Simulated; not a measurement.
## Gd (Gadolinium): parallel and opposed starts

Wanted: the moments of Gd (Gadolinium) and the energy of each order that was tried.

Calculated with an electronic-structure code; PBEsol with U = 6 eV on Gd f; plane-wave spin-polarised DFT, collinear, default PAW files, self-consistent single point.

**1. The starting structure**

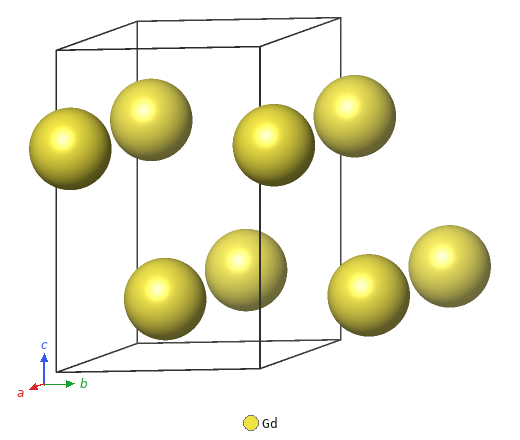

The starting structure, seen slightly off an axis (gadolinium yellow). 2×2×1 cells are drawn.

**2. Order 1, typed as ferro ++**

The first start has every moment pointing the same way.

The input, input.yaml:

```yaml
crystal:
  lattice:
    - [3.636, 0.0, 0.0]
    - [-1.818, 3.1488683682, 0.0]
    - [0.0, 0.0, 5.7826]
  atoms:
    - { symbol: Gd, position: [0.3333333333, 0.6666666667, 0.25], spin: 7.0 }
    - { symbol: Gd, position: [0.6666666667, 0.3333333333, 0.75], spin: 7.0 }
magnetization:
  spin_polarized: true
kpoints:
  mp_grid: { grid: [12, 12, 8] }
hamiltonian:
  xc: pbesol
  hubbard:
    sites: [{ species: Gd, l: f, u_eff: 6.0 }]
    projectors: ortho-atomic
scf:
  occupations: { method: fermi_dirac, width: 0.15 }
  lower_state_search: "off"
checkpoint:
  write: ground.run
  compress: false
  write_wavefunctions: false
  write_every: 100000
```

Started as:

```sh
$ dft run input.yaml --threads 4 --pin off --max-ram 8192MiB --backend cpu --events-out ev --progress --plain --runs-dir out
```

Numbers of over 12 decimals in the logs are rounded to 6 here.

Log:

```text
band count auto-derived: 31, from the close of a first SCF at 30 (N_el = 36.0; filled up to band 18; 30 by the electrons, moments and atoms)
Engine: dft, aarch64-unknown-linux-gnu
Pseudopotentials: kind: paw
Pseudopotential: Gd, paw, valence charge 18, recommended cutoff 420 eV (normal), Gd.paw
Functional definition: PBEsol
  exchange = pbesol_x
  correlation = pbesol_c
Crystal: 2 atoms, lattice volume = 66.207 Å³
Basis set: ecut = 420 eV, 1291 PW (Γ)
Bands: 30, of which v1, the nominal top of the filled ones, is band 18 counted from 1 (17 counted from 0)
Symmetry: 24 space group operations
Space group: P63/mmc (ITA 194), of the structure as read, at distance tolerance 4.0e-5 Å
Magnetic group: BNS 194.263 (UNI 1493), of the structure as read, at distance tolerance 4.0e-5 Å
k-points: 95 of 1152
Non-local potential: Gd, projectors of the file, l = 0: 3, l = 1: 2, l = 2: 2, l = 3: 3
PAW form: soft (Blöchl's): semilocal exchange-correlation on the pseudo side does not see the compensation charge
PAW frozen core: Gd, regenerated for the run's functional, and the local potential with it (the file was generated under x = pbe(κ = 0.804, μ = 0.219515), c = pbe(β = 0.066725))
PAW one-centre angular grid: Gd, 590 points (default); XC on 64 Gauss nodes
Initial density: superposition of atomic densities (chi_scale 0.1, normalization cell)
Starting moments: Σ|m| = 14 μB on 2 of 2 sites
Initial wavefunctions: pseudopotential atomic-orbital guess
Functional: x = pbesol(κ = 0.804, μ = 0.123457), c = pbesol(β = 0.046)
SCF iter   1: F=—  HF=-18450.969643 eV  |F-HF|=—  |Δ(HF+E_count)|=         —  Δρ=3.00e-1 (↑2.36e-1 ↓3.00e-1)  dr2=2.58e0  dr2_m=4.36e1  M=16.282 μB ∫|m|=16.282 μB  β_m=1.00  ethr=3.10e-3  ⟨swp⟩=4.9  Hψ=19404  notcnv=0
preconditioner: auto → Kerker (q_TF=auto, 2.465 Å⁻¹)  [metal: Δε(μ)=0.017 eV  Ē_g=13.396 eV  σ=0.150 eV  W_gap=0.03  n_scr=22 (ndim 8)  ℏωp=25.8 eV  f_vac=0.000  D(μ)=2.40/eV (n_scr^D=22)]
spin=Collinear: Kerker preconditioning applied to the charge; magnetization (m = ρ↑ − ρ↓) channel mixes plain (no charge-response kernel on spin).
SCF iter   2: F=—  HF=-18442.103270 eV  |F-HF|=—  |Δ(HF+E_count)|=    8.87e0  Δρ=4.16e-2 (↑9.71e-3 ↓4.16e-2)  dr2=1.07e0  dr2_m=2.86e-1  M=15.883 μB ∫|m|=15.883 μB  β_m=0.30  ethr=3.10e-3  ⟨swp⟩=2.6  Hψ=14631  notcnv=0
SCF iter   3: F=—  HF=-18450.083461 eV  |F-HF|=—  |Δ(HF+E_count)|=    7.98e0  Δρ=2.04e-2 (↑2.00e-2 ↓2.04e-2)  dr2=5.77e-2  dr2_m=2.38e-1  M=15.819 μB ∫|m|=15.819 μB  β_m=0.30  ethr=2.97e-3  ⟨swp⟩=2.8  Hψ=13057  notcnv=0
SCF iter   4: F=—  HF=-18453.044459 eV  |F-HF|=—  |Δ(HF+E_count)|=    2.96e0  Δρ=1.33e-2 (↑1.33e-2 ↓1.25e-2)  dr2=1.99e-2  dr2_m=9.80e-2  M=15.744 μB ∫|m|=15.744 μB  β_m=0.30  ethr=1.60e-4  ⟨swp⟩=2.5  Hψ=13700  notcnv=0
SCF iter   5: F=—  HF=-18454.507907 eV  |F-HF|=—  |Δ(HF+E_count)|=    1.46e0  Δρ=1.20e-2 (↑1.20e-2 ↓7.23e-3)  dr2=6.83e-3  dr2_m=5.59e-2  M=15.689 μB ∫|m|=15.689 μB  β_m=0.30  ethr=5.51e-5  ⟨swp⟩=2.5  Hψ=12403  notcnv=0
SCF iter   6: F=—  HF=-18455.143407 eV  |F-HF|=—  |Δ(HF+E_count)|=   6.35e-1  Δρ=9.14e-3 (↑9.14e-3 ↓5.30e-3)  dr2=7.23e-3  dr2_m=3.14e-2  M=15.650 μB ∫|m|=15.650 μB  β_m=0.30  ethr=1.90e-5  ⟨swp⟩=2.3  Hψ=12633  notcnv=0
SCF iter   7: F=—  HF=-18455.467244 eV  |F-HF|=—  |Δ(HF+E_count)|=   3.24e-1  Δρ=5.07e-3 (↑5.07e-3 ↓4.24e-3)  dr2=4.69e-4  dr2_m=1.31e-2  M=15.614 μB ∫|m|=15.614 μB  β_m=0.30  ethr=1.90e-5  ⟨swp⟩=2.0  Hψ=11017  notcnv=0
SCF iter   8: F=—  HF=-18455.630447 eV  |F-HF|=—  |Δ(HF+E_count)|=   1.63e-1  Δρ=3.19e-3 (↑3.19e-3 ↓3.00e-3)  dr2=1.04e-4  dr2_m=5.77e-3  M=15.587 μB ∫|m|=15.587 μB  β_m=0.30  ethr=1.30e-6  ⟨swp⟩=2.0  Hψ=10968  notcnv=0
SCF iter   9: F=—  HF=-18455.714014 eV  |F-HF|=—  |Δ(HF+E_count)|=   8.36e-2  Δρ=2.35e-3 (↑1.63e-3 ↓2.35e-3)  dr2=4.45e-4  dr2_m=2.33e-3  M=15.565 μB ∫|m|=15.565 μB  β_m=0.30  ethr=2.89e-7  ⟨swp⟩=3.0  Hψ=13659  notcnv=0
SCF iter  10: F=—  HF=-18455.754889 eV  |F-HF|=—  |Δ(HF+E_count)|=   4.09e-2  Δρ=1.75e-3 (↑1.75e-3 ↓1.52e-3)  dr2=7.49e-5  dr2_m=1.60e-3  M=15.550 μB ∫|m|=15.550 μB  β_m=0.30  ethr=2.89e-7  ⟨swp⟩=2.9  Hψ=11441  notcnv=0
[...]
SCF iter  12: F=—  HF=-18455.786458 eV  |F-HF|=—  |Δ(HF+E_count)|=   1.07e-2  Δρ=1.40e-3 (↑1.40e-3 ↓7.91e-4)  dr2=4.81e-4  dr2_m=6.19e-4  M=15.526 μB ∫|m|=15.526 μB  β_m=0.30  ethr=2.08e-7  ⟨swp⟩=2.0  Hψ=9147  notcnv=0
Mixer restart at iter 12: flushing history
spin-set hold released at iteration 12 (site moments contracting): the magnetisation degrees of freedom join the quasi-Newton model from the next iteration; the mixer history was flushed
SCF iter  13: F=—  HF=-18455.790823 eV  |F-HF|=—  |Δ(HF+E_count)|=   4.36e-3  Δρ=8.31e-4 (↑8.31e-4 ↓5.86e-4)  dr2=1.14e-4  dr2_m=2.75e-4  M=15.516 μB ∫|m|=15.516 μB  β_m=0.57  ethr=2.08e-7  ⟨swp⟩=2.3  Hψ=10991  notcnv=0
SCF iter  14: F=—  HF=-18455.795653 eV  |F-HF|=—  |Δ(HF+E_count)|=   4.83e-3  Δρ=2.12e-4 (↑2.12e-4 ↓2.10e-4)  dr2=1.91e-5  dr2_m=2.12e-5  M=15.493 μB ∫|m|=15.493 μB  β_m=0.56  ethr=2.08e-7  ⟨swp⟩=2.0  Hψ=10967  notcnv=0
SCF iter  15: F=—  HF=-18455.795747 eV  |F-HF|=—  |Δ(HF+E_count)|=   9.48e-5  Δρ=1.16e-4 (↑1.16e-4 ↓1.15e-4)  dr2=3.61e-6  dr2_m=7.58e-6  M=15.487 μB ∫|m|=15.487 μB  β_m=0.78  ethr=5.30e-8  ⟨swp⟩=2.5  Hψ=9339  notcnv=0
SCF iter  16: F=—  HF=-18455.795772 eV  |F-HF|=—  |Δ(HF+E_count)|=   2.50e-5  Δρ=2.82e-5 (↑2.82e-5 ↓2.58e-5)  dr2=3.45e-7  dr2_m=3.97e-7  M=15.480 μB ∫|m|=15.480 μB  β_m=0.89  ethr=1.00e-8  ⟨swp⟩=2.5  Hψ=9322  notcnv=0
SCF iter  17: F=-18455.795774 eV  HF=-18455.795774 eV  |F-HF|=4.83e-8  |Δ(HF+E_count)|=   1.76e-6  Δρ=7.02e-6 (↑6.57e-6 ↓7.02e-6)  dr2=2.97e-8  dr2_m=2.40e-8  M=15.478 μB ∫|m|=15.478 μB  ethr=2.78e-10  ⟨swp⟩=3.0  Hψ=22412  notcnv=0
SCF 1, on 30 bands, converged in 17 iterations: F = -18455.795774 eV; the run's SCF on all bands comes behind
  greatest PAW one-centre occupation: 0.999 electrons in one spin orbital (limit 2), on the Gd atom at site 1 (counted from 0), in its partial waves of l = 0
The result of the SCF on 30 bands, without forces or a stress, told ahead of the SCF on all bands, whose result is the run's:
SCF converged after 17 iterations
Magnetization: 15.4784 μB (25.7392 up, 10.2608 down)
Absolute magnetization: 15.4784 μB (∫|ρ↑−ρ↓|, with the PAW one-centre terms)
Spin contamination: 0.0137 ħ² per cell (⟨S²⟩ above its minimum at these occupations)
Per-site moments (μB) at R_I (Å): [(7.451886, 1.473869), (7.451886, 1.473869)]
Free energy (F): -18455.795774 eV
Harris-Foulkes:  -18455.795774 eV  (|F-HF|=4.83e-8)
Internal energy: -18455.620743 eV  (E = F + TS)
E sigma→0 (E₀):  -18455.708259 eV
Entropy (-TS):   -0.175031 eV (-87.516 meV/atom)
Fermi energy:    12.176947 eV
--- Per-component energies (eV) ---
  E_band       = -121.358561
  E_kinetic    = 809.424439
  E_local      = -4232.929666  (includes V_loc(G=0)·N_el)
  E_nonlocal   = 576.390960
  E_hartree    = 1740.248899
  E_xc         = -463.793343
  E_vxc        = -505.393640  (∫ρ·V_xc dr)
  E_hubbard    = 0.077655  (on-site DFT+U / exact-exchange correction)
  E_vhub       = -41.837941  (the Hubbard potential's part of the band-sum identity)
  E_paw        = -12690.232738  (= ΣΔE_a)
  E_vpaw       = -207.519023  (= ΣTr[D̂ρ^β])
  E_aug_tail   = 0.000000  (compensation charges beyond the density's cutoff)
  E_ewald      = -4196.129290
  E_core_change = 1.322342  (= ΣΔE_core)
  E_smearing   = -0.175031  (= −TS)
  E_closure    = 0.000000  (closes the sum)
  Σ components = -18455.795774   (vs F -18455.795774, Δ=0.00e0)
--- Band table (eV; the first three rows and the last of 190) ---
  k-point 0 ↑: bands = [... 14 lower, 3.8779, 3.8916, 3.8916, 3.8981, 3.9346, 3.9346, 3.9579, 3.9630, ... 8 higher]
  k-point 1 ↑: bands = [... 14 lower, 3.8846, 3.8923, 3.8923, 3.8970, 3.9389, 3.9389, 3.9581, 3.9628, ... 8 higher]
  k-point 2 ↑: bands = [... 14 lower, 3.8706, 3.8927, 3.9109, 3.9109, 3.9450, 3.9450, 3.9587, 3.9622, ... 8 higher]
  k-point 94 ↓: bands = [... 14 lower, 14.8041, 14.8041, 15.0367, 15.0367, 15.1612, 15.1612, 15.2336, 15.2336, ... 8 higher]
Of that result alone: the search or the solves at the SCF's close seem to have found levels that the self-consistency loop had missed (the run counts 1). By its estimate they hold under 1e-12 electrons; where the run keeps them, the occupations were computed again with them
Bands: 31, of which v1, the nominal top of the filled ones, is band 18 counted from 1 (17 counted from 0)
Initial density: handed on by an earlier stage of this run
Starting moments: Σ|m| = 14 μB on 2 of 2 sites; this step starts from the density that it was given
iter 1 solved again at ethr=1.80e-8 eV; its pass at ethr=3.10e-3 eV (dr2=6.50e-6 eV) is discarded
SCF iter   1: F=—  HF=-18455.795774 eV  |F-HF|=—  |Δ(HF+E_count)|=         —  Δρ=7.03e-6 (↑6.59e-6 ↓7.03e-6)  dr2=3.08e-8  dr2_m=2.39e-8  M=15.478 μB ∫|m|=15.478 μB  β_m=0.30  ethr=1.80e-8  ⟨swp⟩=4.0  Hψ=42928  notcnv=0
preconditioner: auto → Kerker (q_TF=auto, 2.465 Å⁻¹)  [metal: Δε(μ)=0.004 eV  Ē_g=14.673 eV  σ=0.150 eV  W_gap=0.01  n_scr=22 (ndim 8)  ℏωp=25.8 eV  f_vac=0.000  D(μ)=2.25/eV (n_scr^D=22)]
spin=Collinear: Kerker preconditioning applied to the charge; magnetization (m = ρ↑ − ρ↓) channel mixes plain (no charge-response kernel on spin).
SCF iter   2: F=-18455.795774 eV  HF=-18455.795774 eV  |F-HF|=4.25e-8  |Δ(HF+E_count)|=   2.88e-8  Δρ=5.67e-6 (↑5.67e-6 ↓5.67e-6)  dr2=1.71e-8  dr2_m=1.72e-8  M=15.478 μB ∫|m|=15.478 μB  ethr=8.55e-11  ⟨swp⟩=6.0  Hψ=17554  notcnv=0
SCF 2 converged in 2 iterations: F = -18455.795774 eV  dr2 = 1.71e-8
SCF converged after 19 iterations (17 of them on 30 bands)
Magnetization: 15.4783 μB (25.7392 up, 10.2608 down)
Absolute magnetization: 15.4783 μB (∫|ρ↑−ρ↓|, with the PAW one-centre terms)
Spin contamination: 0.0137 ħ² per cell (⟨S²⟩ above its minimum at these occupations)
Per-site moments (μB) at R_I (Å): [(7.451864, 1.473869), (7.451864, 1.473869)]
Free energy (F): -18455.795774 eV
Harris-Foulkes:  -18455.795774 eV  (|F-HF|=4.25e-8)
Internal energy: -18455.620737 eV  (E = F + TS)
E sigma→0 (E₀):  -18455.708255 eV
Entropy (-TS):   -0.175038 eV (-87.519 meV/atom)
Fermi energy:    12.176931 eV
--- Per-component energies (eV) ---
  E_band       = -121.360989
  E_kinetic    = 809.424726
  E_local      = -4232.932868  (includes V_loc(G=0)·N_el)
  E_nonlocal   = 576.391022
  E_hartree    = 1740.251438
  E_xc         = -463.793397
  E_vxc        = -505.393686  (∫ρ·V_xc dr)
  E_hubbard    = 0.077660  (on-site DFT+U / exact-exchange correction)
  E_vhub       = -41.837939  (the Hubbard potential's part of the band-sum identity)
  E_paw        = -12690.232369  (= ΣΔE_a)
  E_vpaw       = -207.519910  (= ΣTr[D̂ρ^β])
  E_aug_tail   = 0.000000  (compensation charges beyond the density's cutoff)
  E_ewald      = -4196.129290
  E_core_change = 1.322342  (= ΣΔE_core)
  E_smearing   = -0.175038  (= −TS)
  E_closure    = 0.000000  (closes the sum)
  Σ components = -18455.795774   (vs F -18455.795774, Δ=0.00e0)
--- Band table (eV; the first three rows and the last of 190) ---
  k-point 0 ↑: bands = [... 14 lower, 3.8778, 3.8915, 3.8915, 3.8979, 3.9344, 3.9344, 3.9578, 3.9628, ... 9 higher]
  k-point 1 ↑: bands = [... 14 lower, 3.8844, 3.8922, 3.8922, 3.8968, 3.9388, 3.9388, 3.9580, 3.9627, ... 9 higher]
  k-point 2 ↑: bands = [... 14 lower, 3.8705, 3.8926, 3.9108, 3.9108, 3.9449, 3.9449, 3.9585, 3.9621, ... 9 higher]
  k-point 94 ↓: bands = [... 14 lower, 14.8041, 14.8041, 15.0366, 15.0366, 15.1610, 15.1610, 15.2335, 15.2335, ... 9 higher]
Occupation matrices written to <dir>
```

Wall time 11 s (4 threads of Arm Neoverse V2, shared host); peak memory 0.6 GiB; 41 s of CPU time.

In the SCF lines HF is the Harris–Foulkes energy and dr2 the Hartree energy of the density residual, in eV; the loop may stop once dr2 is under the threshold and the program's other checks hold. Hψ counts applications of the Hamiltonian.

Site moment by atom:

| atom | site moment (μB) |
| --- | --- |
| Gd1 | 7.45 |
| Gd2 | 7.45 |

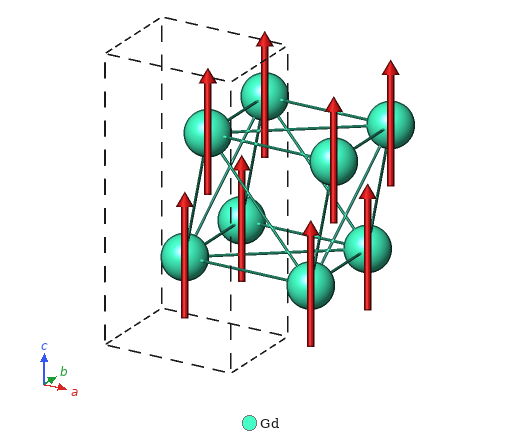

Site moment as arrows, the longest 7.45 μB. Up and down stand for the sign. Arrows give size and sign along the axis of quantisation, drawn up and down the page. 2×2×1 cells are drawn.

The run ends ferromagnetic, with moments up to 7.45 μB.

(Continued in part 2 of 2.)

[Logs and program files are shortened in this print: banners, set-up blocks, solver, clock and traceback lines can be left out without a mark of their own.]

[Logs are printed without paths, hosts, clocks, repeated set-up lines and the standing remarks that a program may print on its own settings, such as how far it seeks lower states.]

[Hosts, paths, dates, database ids (printed as entryN), source tags and the programs' standing remarks are cut or masked in the printed files.]

[Where a cell is said to come from a database of computed structures, the database is the Materials Project.]
